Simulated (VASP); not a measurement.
# A VASP study of TePb (optB86b-vdW): structure first, properties next, part 3 of 5

What structure and properties does optB86b-vdW give TePb, and how near are they to the measured ones? Left out of this account: 1 further run (relaxation: it shows nothing beyond the runs told). The start is a cell from a database of measured crystal structures.

VASP 6.6.1; optB86b-vdW; plane waves and PAW (Te, Pb_d).

So far, gap on the k-mesh (eV): step 2 (relaxing cell and atoms (optB86b-vdW)) 1.04; step 6 (density of states (optB86b-vdW)) 0.887. The relaxed cell has a = 6.502 Å (conventional setting).

## (7) Vibrations at Γ (optB86b-vdW)

Zone-centre modes test whether the atoms sit at a minimum within this cell. IBRION = 6 takes the force constants from differences of forces between displaced cells, so the forces must be tight.

INCAR

```
SYSTEM = TePb
PREC = Accurate
ENCUT = 400
EDIFF = 1E-08
NELM = 100
ISMEAR = 0
SIGMA = 0.05
LREAL = .FALSE.
ALGO = Normal
GGA = MK
AGGAC = 0
LUSE_VDW = .TRUE.
PARAM1 = 0.1234
PARAM2 = 1
LASPH = .TRUE.
NBANDS = 16
LORBIT = 11
LWAVE = .FALSE.
LCHARG = .FALSE.
KPAR = 2
IBRION = 6
NFREE = 2
POTIM = 0.015
ISIF = 2
NSW = 1
```

POSCAR

```
TePb
1.0
    0.0000000000      3.2511734240      3.2511734240
    3.2511734240      0.0000000000      3.2511734240
    3.2511734240      3.2511734240      0.0000000000
Te Pb
1 1
Direct
    0.5000000000      0.5000000000      0.5000000000
    0.0000000000      0.0000000000      0.0000000000
```

KPOINTS

```
Automatic mesh
0
Gamma
12 12 12
0 0 0
```

Potentials, in the order of the species: Te and Pb_d (PBE family, release 64).

Command:

```sh
$ mpirun -np 2 vasp_std
```

The program printed:

```text
[... set-up lines as in an earlier step ...]
 entering main loop
       N       E                     dE             d eps       ncg     rms          rms(c)
DAV:   1     0.142481283869E+03    0.14248E+03   -0.79555E+03  2328   0.979E+02
DAV:   2     0.598034886266E+01   -0.13650E+03   -0.13287E+03  2584   0.279E+02
DAV:   3    -0.250300983853E+01   -0.84834E+01   -0.84649E+01  2928   0.762E+01
DAV:   4    -0.270415495794E+01   -0.20115E+00   -0.20112E+00  3048   0.146E+01
DAV:   5    -0.271179725635E+01   -0.76423E-02   -0.76422E-02  3232   0.223E+00    0.313E+00
DAV:   6    -0.257959236169E+01    0.13220E+00   -0.32220E-01  3280   0.392E+00    0.192E+00
DAV:   7    -0.257720507397E+01    0.23873E-02   -0.84425E-02  2920   0.141E+00    0.890E-01
DAV:   8    -0.257943948006E+01   -0.22344E-02   -0.93557E-03  2880   0.995E-01    0.120E-01
DAV:   9    -0.257935905503E+01    0.80425E-04   -0.12195E-03  3600   0.351E-01    0.477E-02
DAV:  10    -0.257940353191E+01   -0.44477E-04   -0.15280E-04  2752   0.914E-02    0.210E-02
DAV:  11    -0.257941115037E+01   -0.76185E-05   -0.21733E-05  3176   0.322E-02    0.965E-03
DAV:  12    -0.257941126857E+01   -0.11820E-06   -0.10836E-06  2768   0.116E-02    0.615E-03
DAV:  13    -0.257941105609E+01    0.21248E-06   -0.26550E-07  3016   0.400E-03    0.177E-03
DAV:  14    -0.257941109522E+01   -0.39128E-07   -0.10691E-07  3072   0.277E-03    0.112E-03
DAV:  15    -0.257941110166E+01   -0.64392E-08   -0.15786E-08  2336   0.114E-03
   1 F= -.25794111E+01 E0= -.25794111E+01  d E =-.107687E-12
 Found     2 degrees of freedom:
 Finite differences POTIM= 0.01500 DOF=   2
 bond charge predicted
       N       E                     dE             d eps       ncg     rms          rms(c)
DAV:   1    -0.257907492270E+01    0.33617E-03   -0.10960E-01  5304   0.118E+00    0.542E-02
DAV:   2    -0.257935494989E+01   -0.28003E-03   -0.28964E-03  6360   0.284E-01    0.184E-02
DAV:   3    -0.257935299123E+01    0.19587E-05   -0.49930E-05  7128   0.442E-02    0.130E-02
DAV:   4    -0.257935357037E+01   -0.57913E-06   -0.96571E-06  6736   0.169E-02    0.462E-03
DAV:   5    -0.257935376789E+01   -0.19752E-06   -0.13113E-06  6224   0.558E-03    0.592E-03
DAV:   6    -0.257935378745E+01   -0.19565E-07   -0.93007E-08  7432   0.184E-03    0.412E-03
DAV:   7    -0.257935379014E+01   -0.26889E-08   -0.26876E-08  6456   0.862E-04
   2 F= -.25793538E+01 E0= -.25793538E+01  d E =-.227102E-12
[...]
3 F= -.25793538E+01 E0= -.25793538E+01  d E =-.274710E-12
[...]
4 F= -.25793491E+01 E0= -.25793491E+01  d E =-.277264E-12
 Finite differences progress:
  Degree of freedom:   2/  2
  Displacement:        1/  2
  Total:               3/  4
 bond charge predicted
       N       E                     dE             d eps       ncg     rms          rms(c)
DAV:   1    -0.256769019840E+01    0.11659E-01   -0.47814E+00  6688   0.120E+01    0.175E-01
DAV:   2    -0.257937043346E+01   -0.11680E-01   -0.12008E-01  7952   0.297E+00    0.791E-02
DAV:   3    -0.257936174197E+01    0.86915E-05   -0.79462E-04  7664   0.257E-01    0.513E-02
DAV:   4    -0.257934476277E+01    0.16979E-04   -0.18084E-04  7088   0.195E-01    0.158E-02
DAV:   5    -0.257934985166E+01   -0.50889E-05   -0.15306E-05  8080   0.429E-02    0.631E-03
DAV:   6    -0.257934916304E+01    0.68862E-06   -0.17262E-06  7104   0.205E-02    0.217E-03
DAV:   7    -0.257934912183E+01    0.41216E-07   -0.23586E-07  7608   0.622E-03    0.475E-04
DAV:   8    -0.257934910856E+01    0.13261E-07   -0.92995E-09  4304   0.138E-03    0.131E-04
DAV:   9    -0.257934911169E+01   -0.31259E-08   -0.24278E-09  3800   0.432E-04
   5 F= -.25793491E+01 E0= -.25793491E+01  d E =-.276404E-12
 Finite differences progress:
  Degree of freedom:   2/  2
  Displacement:        2/  2
  Total:               4/  4
```

Elapsed: 6.6 min, on 2 MPI ranks of Intel Xeon Platinum 8488C (Sapphire Rapids), shared host; peak memory 1 GiB.

OUTCAR, selected parts (step 7):

```text
   k-points           NKPTS =     72   k-points in BZ     NKDIM =     72   number of bands    NBANDS=     16

   NELECT =      20.0000    total number of electrons

 E-fermi :   5.4920

 k-point     1 :       0.0000    0.0000    0.0000
  band No.  band energies     occupation
    ...
      6      -6.5892      2.00000
      7      -0.4223      2.00000
      8       4.0204      2.00000
      9       4.0210      2.00000
     10       4.0210      2.00000
     11       9.2920      0.00000
     12       9.2920      0.00000
     13       9.2935      0.00000
     14      11.1644      0.00000
     15      11.1654      0.00000
    ...

Total vdW correction in eV:      3.7715849

  Total        0.0136600      0.0103802      0.0103802      0.0000000     -0.0000000     -0.0000000
  in kB        0.3184286      0.2419713      0.2419713      0.0000000     -0.0000000     -0.0000000
  external PRESSURE =       0.2674571 kB  Pullay stress =       0.0000000 kB

 POSITION                                       TOTAL-FORCE (eV/Angst)
 -----------------------------------------------------------------------------------
      3.25117      3.25117      3.25117        -0.007936      0.000000      0.000000
     -0.01500      0.00000      0.00000         0.007936      0.000000      0.000000
 -----------------------------------------------------------------------------------
    total drift:                                0.000481     -0.000000     -0.000000

  FREE ENERGIE OF THE ION-ELECTRON SYSTEM (eV)
  ---------------------------------------------------
  free  energy   TOTEN  =        -2.5793491117 eV

  energy  without entropy=       -2.5793491117  energy(sigma->0) =       -2.57934911

Total vdW correction in eV:      3.7715845

 Eigenvectors and eigenvalues of the dynamical matrix
 ----------------------------------------------------

   1 f  =    1.267302 THz     7.962693 2PiTHz   42.272643 cm-1     5.241137 meV
             X         Y         Z           dx          dy          dz
      3.251173  3.251173  3.251173    -0.000000    0.552591    0.552591
      0.000000  0.000000  0.000000     0.000000   -0.441183   -0.441183

   2 f  =    1.267302 THz     7.962693 2PiTHz   42.272643 cm-1     5.241137 meV
             X         Y         Z           dx          dy          dz
      3.251173  3.251173  3.251173     0.781482    0.000000    0.000000
      0.000000  0.000000  0.000000    -0.623928    0.000000    0.000000

   3 f  =    1.267302 THz     7.962693 2PiTHz   42.272643 cm-1     5.241137 meV
             X         Y         Z           dx          dy          dz
      3.251173  3.251173  3.251173     0.000000   -0.552591    0.552591
      0.000000  0.000000  0.000000    -0.000000    0.441183   -0.441183

   4 f/i=    0.010629 THz     0.066782 2PiTHz    0.354535 cm-1     0.043957 meV
             X         Y         Z           dx          dy          dz
      3.251173  3.251173  3.251173    -0.228674    0.517879   -0.262288
      0.000000  0.000000  0.000000    -0.286418    0.648654   -0.328521

   5 f/i=    0.010629 THz     0.066782 2PiTHz    0.354535 cm-1     0.043957 meV
             X         Y         Z           dx          dy          dz
      3.251173  3.251173  3.251173    -0.536711   -0.081185    0.307630
      0.000000  0.000000  0.000000    -0.672241   -0.101686    0.385313

   6 f/i=    0.010629 THz     0.066782 2PiTHz    0.354535 cm-1     0.043957 meV
             X         Y         Z           dx          dy          dz
      3.251173  3.251173  3.251173     0.221214    0.338372    0.475241
      0.000000  0.000000  0.000000     0.277075    0.423818    0.595250

 ELASTIC MODULI CONTR FROM IONIC RELAXATION (kBar)
 Direction    XX          YY          ZZ          XY          YZ          ZX
 --------------------------------------------------------------------------------
 XX           0.0000      0.0000      0.0000      0.0000      0.0000      0.0000
 YY           0.0000      0.0000      0.0000      0.0000      0.0000      0.0000
 ZZ           0.0000      0.0000      0.0000      0.0000      0.0000      0.0000
 XY           0.0000      0.0000      0.0000      0.0000      0.0000      0.0000
 YZ           0.0000      0.0000      0.0000      0.0000      0.0000      0.0000
 ZX           0.0000      0.0000      0.0000      0.0000      0.0000      0.0000
 --------------------------------------------------------------------------------

[... 6 parts as in an earlier step ...]

[... 10 further parts left out ...]
```

CONTCAR:

```
TePb
   1.00000000000000
     0.0000000000000000    3.2511734240000001    3.2511734240000001
     3.2511734240000001    0.0000000000000000    3.2511734240000001
     3.2511734240000001    3.2511734240000001    0.0000000000000000
  Te              Pb
     1     1
Direct
     0.5000000000000000    0.5000000000000000    0.5000000000000000
     0.0023068594079403   -0.0023068594079403   -0.0023068594079403
```

The last energy, forces, stress and levels in OUTCAR belong to the last displaced cell, not to the cell of POSCAR.

Numbers from this step:

```
bands                     : 16
irreducible k-points      : 72
pressure of the cell      : 0.02417 GPa
largest force of the cell : 0 eV/Å
```

Transverse limit, no LO-TO splitting. Modes at Γ, with each element's share of the kinetic energy:

| mode | frequency (cm⁻¹) | symmetry | Te % | Pb % |
| --- | --- | --- | --- | --- |
| 1 | -0.4 | acoustic | 39 | 61 |
| 2 | -0.4 | acoustic | 39 | 61 |
| 3 | -0.4 | acoustic | 39 | 61 |
| 4 | 42.3 | T1u | 61 | 39 |
| 5 | 42.3 | T1u | 61 | 39 |
| 6 | 42.3 | T1u | 61 | 39 |

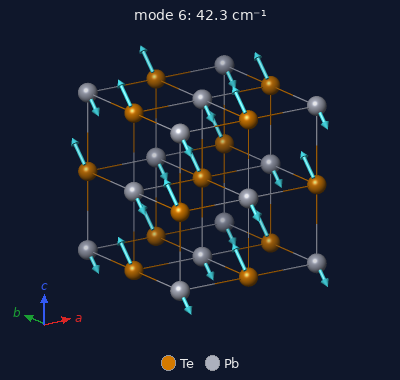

Displacement patterns of mode 6 at Γ; arrows are exaggerated. Some periodic images of atoms are drawn too.

The three acoustic modes lie within 0.4 cm⁻¹ of zero, and all others are real. By the characters of their eigenvectors the optical modes sort into (cm⁻¹) infrared active: T1u 42.

[end of part 3 of 5]

[Lines on the potential files, build, host, timing and source positions are cut from VASP's logs without a mark.]

[Logs are printed without paths, hosts, clocks, repeated set-up lines and the standing remarks that a program may print on its own settings, such as how far it seeks lower states.]

[Hosts, paths, dates, database ids (printed as entryN), source tags and the programs' standing remarks are cut or masked in the printed files.]

[A measured line is paired with the nearest computed mode of its activity, which favours agreement.]

[In band tables of VASP the shares of atoms and orbitals are scaled to a sum of 1 inside the atoms' spheres.]
